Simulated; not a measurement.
**Single-point calculation of Zr$_{2}$O**

System: Zr$_{2}$O (6 atoms in the cell).
Method: DFT PBEsol, scalar-relativistic, plane waves, PAW, no spin polarisation.

The structure derives from a Materials Project entry. It belongs to a series of runs on one base structure; here: all atoms moved at random, sigma 0.15 A a component. Figures and captions count atoms from 1; the log counts them from 0 in places.

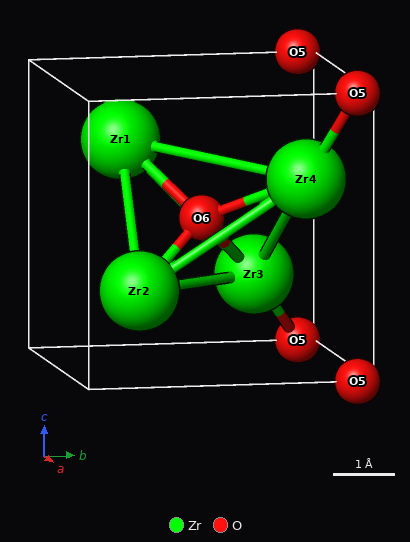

Figure 1. The structure (ball-and-stick view of the cell of the calculation, seen slightly off an axis; atoms are numbered from 1 in the order of the input). An atom can appear more than once, as a periodic image.

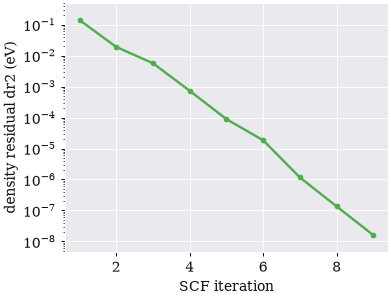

Figure 2. Convergence of the self-consistent field: density residual dr2 against the SCF iteration. The residual falls at every step.

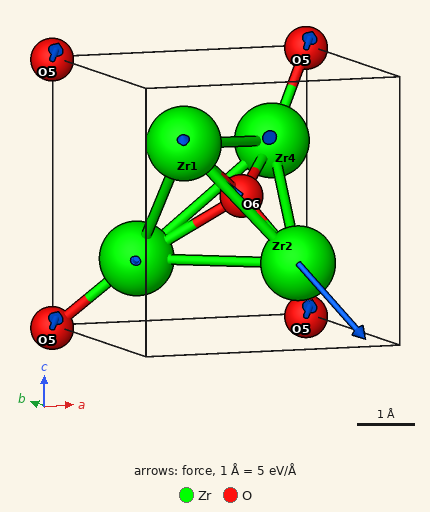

Figure 3. Forces on the atoms as blue arrows (ball-and-stick view of the cell of the calculation, seen slightly off an axis; atoms are numbered from 1 in the order of the input). The largest act on Zr2 (9.49 eV/Å); O6 (7.63 eV/Å). The geometry is not a stationary point of this energy.

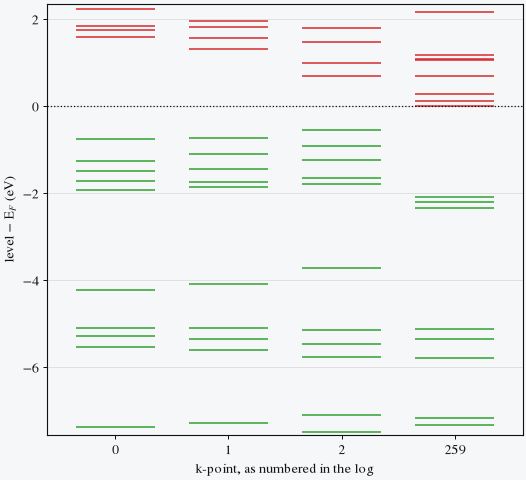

Figure 4. Kohn–Sham levels near the Fermi level (dotted) at the few k-points that the log prints; levels within 0.02 eV of each other stand side by side. The system is metallic on the full mesh.

The input that produced these results follows, with the program's output.

**Input**
```yaml
crystal:
  lattice:
    - [4.8002881842, 0.0, 0.0]
    - [0.0, 4.8002881842, 0.0]
    - [0.0, 0.0, 4.8002881842]
  atoms:
    - { symbol: Zr, position: [0.2486445619, 0.2699832844, 0.7518872355] }
    - { symbol: Zr, position: [0.6885662309, 0.2438839272, 0.2897734283] }
    - { symbol: Zr, position: [0.2355952513, 0.7408777656, 0.2685706443] }
    - { symbol: Zr, position: [0.7924043009, 0.8071197481, 0.6762661961] }
    - { symbol: O, position: [-0.021236736, -0.0519465047, -0.0037672801] }
    - { symbol: O, position: [0.5560263911, 0.4900817795, 0.5172697759] }
basis:
  ecutwfc: 420
kpoints:
  mp_grid: { grid: [8, 8, 8] }
hamiltonian:
  xc: pbesol
scf:
  occupations: { method: gaussian, width: 0.15 }
output:
  forces: true
  stress: true
  eigenvalues: true
```

Run as:
```bash
dft run input.yaml --threads 2 --pin off --max-ram 5120MiB --backend cpu --events-out ev --progress --plain --runs-dir out
```

**Log**
```
Engine: dft, aarch64-unknown-linux-gnu
Pseudopotentials: kind: paw
Pseudopotential: Zr, paw, valence charge 12, recommended cutoff 420 eV (normal), Zr.paw
Pseudopotential: O, paw, valence charge 6, recommended cutoff 420 eV (normal), O.paw
Functional definition: PBEsol
  exchange = pbesol_x
  correlation = pbesol_c
Crystal: 6 atoms, lattice volume = 110.612 Å³
Basis set: ecut = 420 eV, 2109 PW (Γ), exchange–correlation on 72×72×72 points (8 copies of the dense FFT grid, shifted against one another)
Bands: 36, of which v1, the nominal top of the filled ones, is band 30 counted from 1 (29 counted from 0)
Symmetry: 1 space group operations
Space group: P1 (ITA 1), of the structure as read, at distance tolerance 4.8e-5 Å
k-points: 260 of 512 (time reversal used)
Non-local potential: Zr, projectors of the file, l = 0: 3, l = 1: 2, l = 2: 2, l = 3: 2
Non-local potential: O, projectors of the file, l = 0: 2, l = 1: 2, l = 2: 1
PAW form: soft (Blöchl's): semilocal exchange-correlation on the pseudo side does not see the compensation charge
PAW frozen core: Zr, regenerated for the run's functional, and the local potential with it (the file was generated under x = pbe(κ = 0.804, μ = 0.2195149727645171), c = pbe(β = 0.06672455060314922))
PAW frozen core: O, regenerated for the run's functional, and the local potential with it (the file was generated under x = pbe(κ = 0.804, μ = 0.2195149727645171), c = pbe(β = 0.06672455060314922))
PAW one-centre angular grid: Zr, 590 points (default); XC on 64 Gauss nodes
PAW one-centre angular grid: O, 110 points (default); XC on 64 Gauss nodes
Initial density: superposition of atomic densities (neutral atoms: chi_scale 0, normalization atom), corrected by the library's trained network
Initial wavefunctions: pseudopotential atomic-orbital guess
Functional: x = pbesol(κ = 0.804, μ = 0.12345679012345678), c = pbesol(β = 0.046)
SCF iter   1: F=—  HF=-17638.697778 eV  |F-HF|=—  |Δ(HF+E_count)|=         —  Δρ=1.18e-2  dr2=1.40e-1  ethr=1.77e-3  ⟨swp⟩=4.3  Hψ=36873  notcnv=0
preconditioner: auto → Kerker (q_TF=auto, 2.464 Å⁻¹)  [metal: Δε(μ)=0.001 eV  Ē_g=5.055 eV  σ=0.150 eV  W_gap=0.00  n_scr=26 (ndim 8)  ℏωp=17.3 eV  f_vac=0.000  D(μ)=6.75/eV (n_scr^D=80)]
SCF iter   2: F=—  HF=-17638.672051 eV  |F-HF|=—  |Δ(HF+E_count)|=   2.57e-2  Δρ=4.36e-3  dr2=1.89e-2  ethr=2.33e-4  ⟨swp⟩=2.0  Hψ=13499  notcnv=0
SCF iter   3: F=—  HF=-17638.669392 eV  |F-HF|=—  |Δ(HF+E_count)|=   2.66e-3  Δρ=2.25e-3  dr2=5.64e-3  ethr=3.14e-5  ⟨swp⟩=2.2  Hψ=13035  notcnv=0
SCF iter   4: F=—  HF=-17638.668429 eV  |F-HF|=—  |Δ(HF+E_count)|=   9.63e-4  Δρ=6.79e-4  dr2=7.27e-4  ethr=9.41e-6  ⟨swp⟩=2.0  Hψ=12352  notcnv=0
SCF iter   5: F=—  HF=-17638.668307 eV  |F-HF|=—  |Δ(HF+E_count)|=   1.22e-4  Δρ=2.66e-4  dr2=8.84e-5  ethr=1.21e-6  ⟨swp⟩=2.0  Hψ=12715  notcnv=0
SCF iter   6: F=—  HF=-17638.668296 eV  |F-HF|=—  |Δ(HF+E_count)|=   1.13e-5  Δρ=1.22e-4  dr2=1.84e-5  ethr=1.47e-7  ⟨swp⟩=2.0  Hψ=12804  notcnv=0
SCF iter   7: F=—  HF=-17638.668293 eV  |F-HF|=—  |Δ(HF+E_count)|=   3.03e-6  Δρ=3.15e-5  dr2=1.16e-6  ethr=3.07e-8  ⟨swp⟩=2.0  Hψ=12992  notcnv=0
SCF iter   8: F=—  HF=-17638.668293 eV  |F-HF|=—  |Δ(HF+E_count)|=   3.95e-8  Δρ=9.50e-6  dr2=1.35e-7  ethr=1.94e-9  ⟨swp⟩=2.0  Hψ=12986  notcnv=0
SCF iter   9: F=-17638.668293 eV  HF=-17638.668293 eV  |F-HF|=7.76e-9  |Δ(HF+E_count)|=   9.60e-9  Δρ=2.97e-6  dr2=1.59e-8  ethr=1.67e-10  ⟨swp⟩=5.1  Hψ=30273  notcnv=0
SCF 1 converged in 9 iterations: F = -17638.668293 eV  dr2 = 1.59e-8
  greatest PAW one-centre occupation: 0.997 electrons in one spin orbital (limit 2), on the Zr atom at site 1 (counted from 0), in its partial waves of l = 0
SCF converged after 9 iterations
Free energy (F): -17638.668293 eV
Harris-Foulkes:  -17638.668293 eV  (|F-HF|=7.76e-9)
Internal energy: -17638.592044 eV  (E = F + TS)
E sigma→0 (E₀):  -17638.630168 eV
Entropy (-TS):   -0.076249 eV (-12.708 meV/atom)
Fermi energy:    12.809824 eV
--- Per-component energies (eV) ---
  E_band       = -439.727275
  E_kinetic    = 1695.806379
  E_local      = -3639.690224  (includes V_loc(G=0)·N_el)
  E_nonlocal   = 423.699693
  E_hartree    = 1215.225020
  E_xc         = -789.571214
  E_vxc        = -951.134547  (∫ρ·V_xc dr)
  E_paw        = -11906.279179  (= ΣΔE_a)
  E_vpaw       = -398.864583  (= ΣTr[D̂ρ^β])
  E_aug_tail   = 0.005067  (compensation charges beyond the density's cutoff)
  E_ewald      = -4638.521044
  E_core_change = 0.733458  (= ΣΔE_core)
  E_smearing   = -0.076249  (= −TS)
  E_closure    = -0.000000  (closes the sum)
  Σ components = -17638.668293   (vs F -17638.668293, Δ=0.00e0)
--- Forces (eV/Å), atoms counted from 1 ---
  atom   1  Zr    -0.48765224    -0.92688718     1.00603963
  atom   2  Zr     4.50037801    -5.31695800    -6.44883306
  atom   3  Zr     0.05959269     0.90066062    -0.65795086
  atom   4  Zr    -1.06586694    -1.42979062     0.86125256
  atom   5  O      1.35318542     1.95156545     1.24125001
  atom   6  O     -4.35962618     4.82146995     3.99818592
  max |Σ_I F_I| component: 6.02e-5 eV/Å
--- Stress (GPa, compression-positive) ---
        3.710853      -2.322045      -2.874885
       -2.322045      10.043240       9.040890
       -2.874884       9.040891      13.089356
  P = ⅓ Tr σ = 8.9478 GPa (89.478 kbar)
--- Band table (eV; the first three rows and the last of 260) ---
  k-point 0: bands = ["-36.2255", "-35.9743", "-35.8751", "-35.7040", "-15.9571", "-14.7055", "-14.4345", "-14.4020", "-14.3196", "-14.2791", "-14.0620", "-14.0103", "-13.9079", "-13.7411", "-13.5791", "-13.5038", "-7.3264", "-5.4004", "5.0367", "5.1603", "5.4469", "7.2757", "7.5248", "7.7038", "8.5827", "10.8875", "11.0969", "11.3197", "11.5470", "12.0534", "14.4022", "14.5579", "14.6620", "15.0397", "15.9226", "16.0923"]
  k-point 1: bands = ["-36.2244", "-35.9743", "-35.8752", "-35.7050", "-15.9411", "-14.7209", "-14.4263", "-14.3967", "-14.3284", "-14.2740", "-14.0669", "-14.0175", "-13.9147", "-13.7434", "-13.5823", "-13.5079", "-7.2527", "-5.4657", "5.0326", "5.2131", "5.5373", "7.2058", "7.4591", "7.7137", "8.7168", "10.9456", "11.0795", "11.3638", "11.7039", "12.0883", "14.1139", "14.3844", "14.6195", "14.7584", "15.6891", "15.8617"]
  k-point 2: bands = ["-36.2215", "-35.9745", "-35.8754", "-35.7075", "-15.8999", "-14.7627", "-14.4123", "-14.3900", "-14.3285", "-14.2614", "-14.0790", "-14.0453", "-13.9303", "-13.7478", "-13.5899", "-13.5163", "-7.0490", "-5.6496", "5.0769", "5.3336", "5.7240", "7.0536", "7.3513", "7.6649", "9.0841", "11.0122", "11.1631", "11.5731", "11.8895", "12.2565", "13.5036", "13.8126", "14.2787", "14.6159", "15.2412", "15.5502"]
  k-point 259: bands = ["-36.2137", "-35.9531", "-35.8844", "-35.7272", "-16.0076", "-14.7425", "-14.5805", "-14.4923", "-14.3184", "-14.0904", "-14.0586", "-13.9668", "-13.9019", "-13.6999", "-13.5859", "-13.5026", "-7.2767", "-5.4034", "5.1200", "5.4898", "5.6501", "7.0369", "7.4665", "7.6870", "10.4767", "10.6149", "10.7172", "12.8163", "12.9353", "13.0828", "13.5139", "13.8608", "13.9015", "13.9970", "14.9658", "15.2150"]
```

**Key numbers**

```csv
quantity,value
outcome,converged
space group (tolerance 0.01 Å),P1 (1)
electrons treated,60
free energy,−17638.6683 eV
Fermi energy,12.810 eV
gap on the k-point mesh,none (metallic)
pressure,8.95 GPa
largest force (length of the vector),9.493 eV/Å
hardware,"2 threads of Arm Neoverse V2, 24 GiB of memory available, shared host"
wall time,46 s (CPU time 92 s)
peak memory,0.9 GiB
```
